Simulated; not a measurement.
## Molecular dynamics, with input and output: C₄H₂F₄ (part 1 of 2)

System: C₄H₂F₄.
Method: RKS r2SCAN-d4/def2-SVP.

The geometry comes from this level: PBE0-D4/def2-TZVP. Figures and captions count atoms from 1; the log counts them from 0 in places.

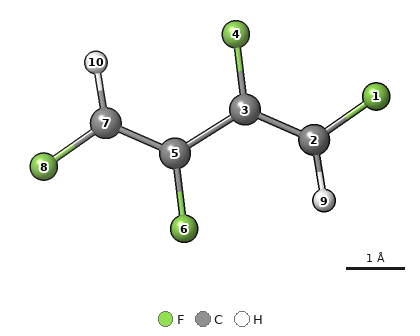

**Figure 1.** The input geometry (ball-and-stick view, seen on its broad side; atoms are numbered from 1 in the order of the input).

**Input**
```yaml
crystal:
  periodic: [false, false, false]
  atoms:
    - {symbol: F, position_ang: [-1.604277, 2.374925, 0.816113]}
    - {symbol: C, position_ang: [-1.094369, 1.474827, -0.013505]}
    - {symbol: C, position_ang: [-0.295110, 0.506459, 0.423568]}
    - {symbol: F, position_ang: [0.020488, 0.409063, 1.715121]}
    - {symbol: C, position_ang: [0.295105, -0.506465, -0.423576]}
    - {symbol: F, position_ang: [-0.020276, -0.408931, -1.715171]}
    - {symbol: C, position_ang: [1.094271, -1.474894, 0.013528]}
    - {symbol: F, position_ang: [1.604384, -2.374852, -0.816115]}
    - {symbol: H, position_ang: [-1.373764, 1.588215, -1.050800]}
    - {symbol: H, position_ang: [1.373539, -1.588357, 1.050846]}
basis:
  gaussian: {orbitals: def2-SVP}
hamiltonian: {xc: {name: r2SCAN}, dispersion: d4}
md: {timestep: 1 fs, n_steps: 30, ensemble: nvt_langevin, temperature: 700, initial_velocities: maxwell_boltzmann, friction: 0.01, seed: 972}
```

Hardware: 4 threads of Arm Neoverse V2, 23 GiB of memory available, shared host.

Launch command:
```bash
dft run in.yaml --threads 4 --pin off --events-out ev --progress --plain --max-ram 11315MiB
```

**Log**
```
Functional definition: r2SCAN
  name "r2SCAN"
  cite "Furness, Kaplan, Ning, Perdew & Sun, J. Phys. Chem. Lett. 11, 8208 (2020) doi:10.1021/acs.jpclett.0c02405"
  cite "Furness, Kaplan, Ning, Perdew & Sun, J. Phys. Chem. Lett. 11, 9248 (2020) doi:10.1021/acs.jpclett.0c03077"
  parent r2scan
  parameter k0 = 0.174
  parameter k1 = 0.065
  parameter a1 = 4.9479
  exchange = r2scan_x(k0 = k0, k1 = k1, a1 = a1)
  correlation = r2scan_c
1340 factors; their error is unknown
mean field evaluation 1: about -15024.2990 eV, gradient 3.6e1 eV
mean field evaluation 2: about -15025.5540 eV, gradient 2.7e1 eV
mean field evaluation 4: about -15027.2421 eV, gradient 2.3e0 eV
mean field evaluation 8: about -15027.2577 eV, gradient 2.1e-1 eV
mean field evaluation 16: about -15027.1592 eV, gradient 7.8e-4 eV
mean field -15027.15915387 eV, -552.2379131304 hartree, gradient 7.0e-6 eV, S^2 0.000000; 0 other end points of the search recorded, 0 dependent functions left out
the calculation of the forces begins
reference -15027.15915990 eV, -552.2379133521 hartree; 31, 31 occupied and 91, 91 virtual orbitals, 1340 factors
md step     0: t =     0.00 fs  T =   630.0 K  F+E_penalty+E_count = -15027.21119133 eV  E_kin = 0.814338 eV  (30 SCF iters)
these checks for a lower state are left out or cut short: starts, cluster_reference, orbital_swaps, neighbouring_geometries, increment
1340 factors; their error is unknown
mean field -15027.09839329 eV, -552.2356802203 hartree, gradient 1.2e-5 eV, S^2 0.000000; 0 other end points of the search recorded, 0 dependent functions left out
the calculation of the forces begins
reference -15027.09839931 eV, -552.2356804414 hartree; 31, 31 occupied and 91, 91 virtual orbitals, 1340 factors
md step     1: t =     1.00 fs  T =   632.3 K  F+E_penalty+E_count = -15027.15047442 eV  E_kin = 0.817271 eV  (32 SCF iters, 3 dispersion substeps)
[... from here on the SCF iterations and repeated set-up lines of each step are left out, up to the last step ...]
md step     2: t =     2.00 fs  T =   514.2 K  F+E_penalty+E_count = -15027.05132960 eV  E_kin = 0.664677 eV  (32 SCF iters, 3 dispersion substeps)
md step     3: t =     3.00 fs  T =   434.4 K  F+E_penalty+E_count = -15026.95150101 eV  E_kin = 0.561534 eV  (31 SCF iters, 3 dispersion substeps)
md step     4: t =     4.00 fs  T =   416.9 K  F+E_penalty+E_count = -15026.85668393 eV  E_kin = 0.538889 eV  (32 SCF iters, 3 dispersion substeps)
md step     5: t =     5.00 fs  T =   401.1 K  F+E_penalty+E_count = -15026.77849018 eV  E_kin = 0.518461 eV  (33 SCF iters, 3 dispersion substeps)
md step     6: t =     6.00 fs  T =   367.6 K  F+E_penalty+E_count = -15026.74627995 eV  E_kin = 0.475168 eV  (32 SCF iters, 3 dispersion substeps)
md step     7: t =     7.00 fs  T =   392.4 K  F+E_penalty+E_count = -15026.77240731 eV  E_kin = 0.507225 eV  (33 SCF iters, 3 dispersion substeps)
md step     8: t =     8.00 fs  T =   456.9 K  F+E_penalty+E_count = -15026.83890638 eV  E_kin = 0.590586 eV  (33 SCF iters, 3 dispersion substeps)
md step     9: t =     9.00 fs  T =   471.1 K  F+E_penalty+E_count = -15026.91259356 eV  E_kin = 0.608977 eV  (32 SCF iters, 3 dispersion substeps)
md step    10: t =    10.00 fs  T =   470.0 K  F+E_penalty+E_count = -15026.96924973 eV  E_kin = 0.607506 eV  (32 SCF iters, 3 dispersion substeps)
md step    11: t =    11.00 fs  T =   495.3 K  F+E_penalty+E_count = -15027.00008876 eV  E_kin = 0.640225 eV  (31 SCF iters, 3 dispersion substeps)
md step    12: t =    12.00 fs  T =   530.8 K  F+E_penalty+E_count = -15027.00615802 eV  E_kin = 0.686116 eV  (32 SCF iters, 3 dispersion substeps)
md step    13: t =    13.00 fs  T =   542.9 K  F+E_penalty+E_count = -15026.98052970 eV  E_kin = 0.701765 eV  (32 SCF iters, 3 dispersion substeps)
md step    14: t =    14.00 fs  T =   519.7 K  F+E_penalty+E_count = -15026.91885755 eV  E_kin = 0.671802 eV  (32 SCF iters, 3 dispersion substeps)
md step    15: t =    15.00 fs  T =   448.2 K  F+E_penalty+E_count = -15026.82882473 eV  E_kin = 0.579393 eV  (32 SCF iters, 3 dispersion substeps)
md step    16: t =    16.00 fs  T =   399.1 K  F+E_penalty+E_count = -15026.73320417 eV  E_kin = 0.515909 eV  (33 SCF iters, 3 dispersion substeps)
md step    17: t =    17.00 fs  T =   364.9 K  F+E_penalty+E_count = -15026.65705750 eV  E_kin = 0.471610 eV  (33 SCF iters, 3 dispersion substeps)
md step    18: t =    18.00 fs  T =   332.5 K  F+E_penalty+E_count = -15026.61950756 eV  E_kin = 0.429786 eV  (53 SCF iters, 3 dispersion substeps)
md step    19: t =    19.00 fs  T =   360.9 K  F+E_penalty+E_count = -15026.62672847 eV  E_kin = 0.466436 eV  (33 SCF iters, 3 dispersion substeps)
md step    20: t =    20.00 fs  T =   398.4 K  F+E_penalty+E_count = -15026.65862906 eV  E_kin = 0.514976 eV  (32 SCF iters, 3 dispersion substeps)
md step    21: t =    21.00 fs  T =   432.2 K  F+E_penalty+E_count = -15026.68997358 eV  E_kin = 0.558703 eV  (32 SCF iters, 3 dispersion substeps)
md step    22: t =    22.00 fs  T =   489.3 K  F+E_penalty+E_count = -15026.70929382 eV  E_kin = 0.632419 eV  (32 SCF iters, 3 dispersion substeps)
md step    23: t =    23.00 fs  T =   445.0 K  F+E_penalty+E_count = -15026.70521664 eV  E_kin = 0.575191 eV  (31 SCF iters, 3 dispersion substeps)
md step    24: t =    24.00 fs  T =   448.1 K  F+E_penalty+E_count = -15026.68083790 eV  E_kin = 0.579237 eV  (32 SCF iters, 3 dispersion substeps)
md step    25: t =    25.00 fs  T =   442.6 K  F+E_penalty+E_count = -15026.64839187 eV  E_kin = 0.572144 eV  (32 SCF iters, 3 dispersion substeps)
md step    26: t =    26.00 fs  T =   438.8 K  F+E_penalty+E_count = -15026.61326300 eV  E_kin = 0.567202 eV  (32 SCF iters, 3 dispersion substeps)
md step    27: t =    27.00 fs  T =   341.6 K  F+E_penalty+E_count = -15026.57439787 eV  E_kin = 0.441503 eV  (33 SCF iters, 3 dispersion substeps)
md step    28: t =    28.00 fs  T =   347.5 K  F+E_penalty+E_count = -15026.53322552 eV  E_kin = 0.449161 eV  (33 SCF iters, 3 dispersion substeps)
md step    29: t =    29.00 fs  T =   312.4 K  F+E_penalty+E_count = -15026.49301136 eV  E_kin = 0.403747 eV  (33 SCF iters, 3 dispersion substeps)
these checks for a lower state are left out or cut short: starts, cluster_reference, orbital_swaps, neighbouring_geometries, increment
1340 factors; their error is unknown
mean field evaluation 256: about -15026.4261 eV, gradient 1.9e-5 eV
mean field -15026.42611238 eV, -552.2109743526 hartree, gradient 1.9e-5 eV, S^2 0.000000; 0 other end points of the search recorded, 0 dependent functions left out
the calculation of the forces begins
reference -15026.42611842 eV, -552.2109745747 hartree; 31, 31 occupied and 91, 91 virtual orbitals, 1340 factors
1340 factors; their error is unknown
mean field -15026.42611238 eV, -552.2109743526 hartree, gradient 2.1e-5 eV, S^2 0.000000; 1 other end points of the search recorded, 0 dependent functions left out
the calculation of the forces begins
reference -15026.42611842 eV, -552.2109745747 hartree; 31, 31 occupied and 91, 91 virtual orbitals, 1340 factors
md step    30: t =    30.00 fs  T =   309.3 K  F+E_penalty+E_count = -15026.47752563 eV  E_kin = 0.399858 eV  (32 SCF iters, 3 dispersion substeps)
```

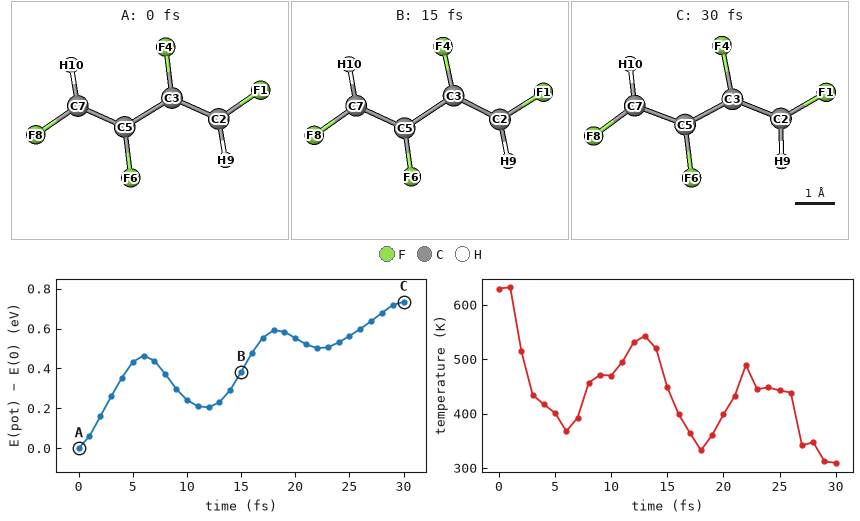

**Figure 2.** Frames of the molecular dynamics (ball-and-stick, seen on its broad side) above the curves, on which the letters mark them. The trajectory kept here has 31 frames over 30 fs. The temperature starts at 630 K, ranges from 309 to 632 K and averages 394 K over the second half. The potential energy ends 0.734 eV above its first value. After an unweighted best fit of the last frame on the first, the root-mean-square displacement is 0.13 Å.

```
Total energy: -15026.47753167 eV, -552.2128639767 hartree
Atom 0 at    -1.882247     2.362184     0.730061 Å, force     0.811043    -1.649155    -0.783646 eV/Å
Atom 1 at    -1.279605     1.407314    -0.025112 Å, force     1.072293     0.213753    -0.929441 eV/Å
Atom 2 at    -0.311628     0.517404     0.344195 Å, force    -0.498296     0.832720     4.396494 eV/Å
Atom 3 at     0.017155     0.306475     1.713134 Å, force    -0.639538     0.738706    -1.821564 eV/Å
Atom 4 at     0.404024    -0.423006    -0.413066 Å, force     1.254091    -2.200086    -3.308500 eV/Å
Atom 5 at     0.119102    -0.307042    -1.773639 Å, force     0.354861    -0.217756     1.333602 eV/Å
Atom 6 at     1.275246    -1.441064    -0.025979 Å, force    -2.497125     0.865102     1.149405 eV/Å
Atom 7 at     1.593306    -2.454399    -0.831948 Å, force     0.228373     0.855406     0.087937 eV/Å
Atom 8 at    -1.361215     1.456868    -1.141148 Å, force    -0.579115     0.433893     0.858978 eV/Å
Atom 9 at     1.325717    -1.646777     1.077912 Å, force     0.493412     0.127415    -0.983265 eV/Å
Dipole moment:    -0.005499    -0.008750    -0.014724 e Å
```

**Trajectory as extended XYZ (Å, eV, eV/Å), 31 frames, from step=0 to step=30**
```
10
Properties=species:S:1:pos:R:3:forces:R:3 step=0 time_fs=0.0 energy=-15027.21119 temperature=630.0
F    -1.6043    2.3749    0.8161   -0.0651   0.1207   0.1287
C    -1.0944    1.4748   -0.0135   -0.3991   0.5241  -0.0602
C    -0.2951    0.5065    0.4236    0.4253  -0.5315   0.1687
F     0.0205    0.4091    1.7151    0.0733  -0.0266   0.2856
C     0.2951   -0.5065   -0.4236   -0.4252   0.5317  -0.1688
F    -0.0203   -0.4089   -1.7152   -0.0734   0.0265  -0.2856
C     1.0943   -1.4749    0.0135    0.3994  -0.5239   0.0601
F     1.6044   -2.3749   -0.8161    0.0650  -0.1208  -0.1287
H    -1.3738    1.5882   -1.0508   -0.1049   0.0390  -0.4027
H     1.3735   -1.5884    1.0508    0.1048  -0.0391   0.4028
10
Properties=species:S:1:pos:R:3:forces:R:3 step=1 time_fs=1.0 energy=-15027.15047 temperature=632.3
F    -1.6133    2.3710    0.8123   -0.0765   0.1424   0.2215
C    -1.1004    1.4709   -0.0073   -0.3604   0.3454  -0.4981
C    -0.2913    0.5037    0.4136    0.2246  -0.0286   1.2203
F     0.0237    0.4066    1.7166    0.0370   0.0016  -0.0019
C     0.2996   -0.5002   -0.4075   -0.8092   0.6774  -1.7428
F    -0.0115   -0.4059   -1.7175   -0.0408   0.0297   0.1821
C     1.0901   -1.4657    0.0049    0.9265  -1.2060  -0.0720
F     1.6032   -2.3768   -0.8121   -0.0520   0.0127  -0.2585
H    -1.3827    1.5599   -1.0498   -0.1133   0.1191  -0.2839
H     1.3942   -1.5735    1.0144    0.2641  -0.0937   1.2334
10
Properties=species:S:1:pos:R:3:forces:R:3 step=2 time_fs=2.0 energy=-15027.05133 temperature=514.2
F    -1.6222    2.3680    0.8095   -0.0760   0.1395   0.2952
C    -1.1071    1.4671   -0.0018   -0.2851   0.1353  -0.8822
C    -0.2871    0.5004    0.4044   -0.1038   0.6208   2.1813
F     0.0261    0.4041    1.7180    0.0179   0.0253  -0.2299
C     0.3038   -0.4929   -0.3927   -0.9777   0.5647  -3.1413
F    -0.0022   -0.4025   -1.7204   -0.0394   0.0493   0.5603
C     1.0873   -1.4601   -0.0047    1.4104  -1.6718   0.3535
F     1.6020   -2.3788   -0.8070   -0.1123   0.0336  -0.4800
H    -1.3939    1.5350   -1.0490   -0.1076   0.1883  -0.1475
H     1.4200   -1.5606    0.9913    0.2736  -0.0851   1.4906
10
Properties=species:S:1:pos:R:3:forces:R:3 step=3 time_fs=3.0 energy=-15026.95150 temperature=434.4
F    -1.6311    2.3657    0.8074   -0.0744   0.1319   0.3521
C    -1.1145    1.4639    0.0029   -0.1921  -0.1036  -1.2436
C    -0.2834    0.4974    0.3973   -0.4921   1.2941   2.9473
F     0.0278    0.4013    1.7189    0.0151   0.0484  -0.3807
C     0.3074   -0.4855   -0.3811   -0.9399   0.2500  -4.2295
F     0.0064   -0.3986   -1.7236   -0.0632   0.0769   0.8256
C     1.0865   -1.4573   -0.0147    1.8518  -1.8773   1.2873
F     1.6011   -2.3808   -0.8019   -0.1164  -0.0429  -0.7496
H    -1.4081    1.5120   -1.0496   -0.0758   0.2490   0.0447
H     1.4491   -1.5488    0.9824    0.0869  -0.0265   1.1464
10
Properties=species:S:1:pos:R:3:forces:R:3 step=4 time_fs=4.0 energy=-15026.85668 temperature=416.9
F    -1.6411    2.3640    0.8052   -0.0702   0.1160   0.3794
C    -1.1222    1.4611    0.0066   -0.0872  -0.3425  -1.5397
C    -0.2799    0.4956    0.3924   -0.8773   1.8946   3.5212
F     0.0290    0.3982    1.7195    0.0234   0.0708  -0.4742
C     0.3096   -0.4783   -0.3734   -0.7027  -0.2250  -4.9790
F     0.0145   -0.3927   -1.7267   -0.1098   0.1002   0.9794
C     1.0878   -1.4568   -0.0248    2.1326  -1.7882   2.2742
F     1.6011   -2.3832   -0.7977   -0.0889  -0.1655  -1.0153
H    -1.4213    1.4891   -1.0516   -0.0428   0.3159   0.2444
H     1.4786   -1.5360    0.9801   -0.1769   0.0237   0.6095
10
Properties=species:S:1:pos:R:3:forces:R:3 step=5 time_fs=5.0 energy=-15026.77849 temperature=401.1
F    -1.6519    2.3624    0.8031   -0.0643   0.0934   0.3805
C    -1.1301    1.4589    0.0087    0.0408  -0.5761  -1.7125
C    -0.2765    0.4952    0.3900   -1.2237   2.3551   3.8390
F     0.0297    0.3949    1.7196    0.0432   0.0961  -0.5016
C     0.3107   -0.4724   -0.3691   -0.3417  -0.7502  -5.3916
F     0.0228   -0.3853   -1.7293   -0.1738   0.1089   1.0491
C     1.0919   -1.4578   -0.0338    2.1769  -1.4161   3.0411
F     1.6016   -2.3860   -0.7945   -0.0276  -0.3361  -1.2798
H    -1.4349    1.4677   -1.0537   -0.0131   0.3805   0.4048
H     1.5098   -1.5223    0.9774   -0.4167   0.0446   0.1709
10
Properties=species:S:1:pos:R:3:forces:R:3 step=6 time_fs=6.0 energy=-15026.74628 temperature=367.6
F    -1.6632    2.3608    0.8003   -0.0565   0.0705   0.3628
C    -1.1373    1.4567    0.0089    0.0633  -0.6868  -1.8242
C    -0.2742    0.4978    0.3904   -1.3565   2.4474   3.8529
F     0.0306    0.3914    1.7193    0.0601   0.1395  -0.4862
C     0.3104   -0.4682   -0.3692    0.0589  -1.1951  -5.3686
F     0.0310   -0.3782   -1.7307   -0.2531   0.1058   1.0158
C     1.0986   -1.4600   -0.0403    1.9660  -0.8286   3.4672
F     1.6020   -2.3890   -0.7928    0.0540  -0.5292  -1.5206
H    -1.4528    1.4478   -1.0563    0.0495   0.4249   0.5706
H     1.5402   -1.5115    0.9718   -0.5858   0.0514  -0.0697
10
Properties=species:S:1:pos:R:3:forces:R:3 step=7 time_fs=7.0 energy=-15026.77241 temperature=392.4
F    -1.6746    2.3593    0.7967   -0.0359   0.0252   0.3153
C    -1.1437    1.4534    0.0073   -0.0047  -0.6356  -1.7519
C    -0.2729    0.5029    0.3940   -1.2869   2.1835   3.5442
F     0.0318    0.3877    1.7189    0.0767   0.1954  -0.4338
C     0.3088   -0.4649   -0.3744    0.4534  -1.5072  -4.9033
F     0.0390   -0.3718   -1.7309   -0.3496   0.1071   0.8660
C     1.1063   -1.4622   -0.0438    1.5877  -0.1760   3.5760
F     1.6024   -2.3926   -0.7916    0.1253  -0.6782  -1.6775
H    -1.4737    1.4308   -1.0560    0.1176   0.4373   0.6357
H     1.5652   -1.5025    0.9661   -0.6836   0.0486  -0.1706
10
Properties=species:S:1:pos:R:3:forces:R:3 step=8 time_fs=8.0 energy=-15026.83891 temperature=456.9
F    -1.6863    2.3580    0.7920   -0.0096  -0.0221   0.2794
C    -1.1497    1.4495    0.0044   -0.0729  -0.4816  -1.4239
C    -0.2725    0.5092    0.3999   -1.0833   1.6832   2.9826
F     0.0331    0.3837    1.7184    0.0910   0.2573  -0.3393
C     0.3078   -0.4632   -0.3825    0.7780  -1.6420  -4.1418
F     0.0474   -0.3658   -1.7306   -0.4447   0.1005   0.6544
C     1.1157   -1.4647   -0.0439    1.0466   0.4759   3.2999
F     1.6025   -2.3969   -0.7906    0.1958  -0.7930  -1.7554
H    -1.4955    1.4211   -1.0485    0.1494   0.3996   0.4751
H     1.5840   -1.4932    0.9573   -0.6503   0.0224  -0.0309
10
Properties=species:S:1:pos:R:3:forces:R:3 step=9 time_fs=9.0 energy=-15026.91259 temperature=471.1
F    -1.6984    2.3567    0.7869    0.0126  -0.0602   0.2455
C    -1.1563    1.4459   -0.0004   -0.0489  -0.3182  -0.8336
C    -0.2731    0.5163    0.4071   -0.8190   1.0676   2.2452
F     0.0353    0.3796    1.7178    0.0874   0.3288  -0.2291
C     0.3079   -0.4636   -0.3921    1.0252  -1.6226  -3.1793
F     0.0551   -0.3600   -1.7296   -0.5248   0.0825   0.3934
C     1.1262   -1.4686   -0.0418    0.3699   1.1176   2.7610
F     1.6019   -2.4017   -0.7905    0.2845  -0.9150  -1.8033
H    -1.5153    1.4179   -1.0370    0.1189   0.3279   0.1087
H     1.5954   -1.4880    0.9474   -0.5057  -0.0084   0.2915
```

Timing: the run behind this (10 atoms in its input) took 82 s of wall time on 4 threads of Arm Neoverse V2. The machine was shared, so the time is rough. The program was a development build.
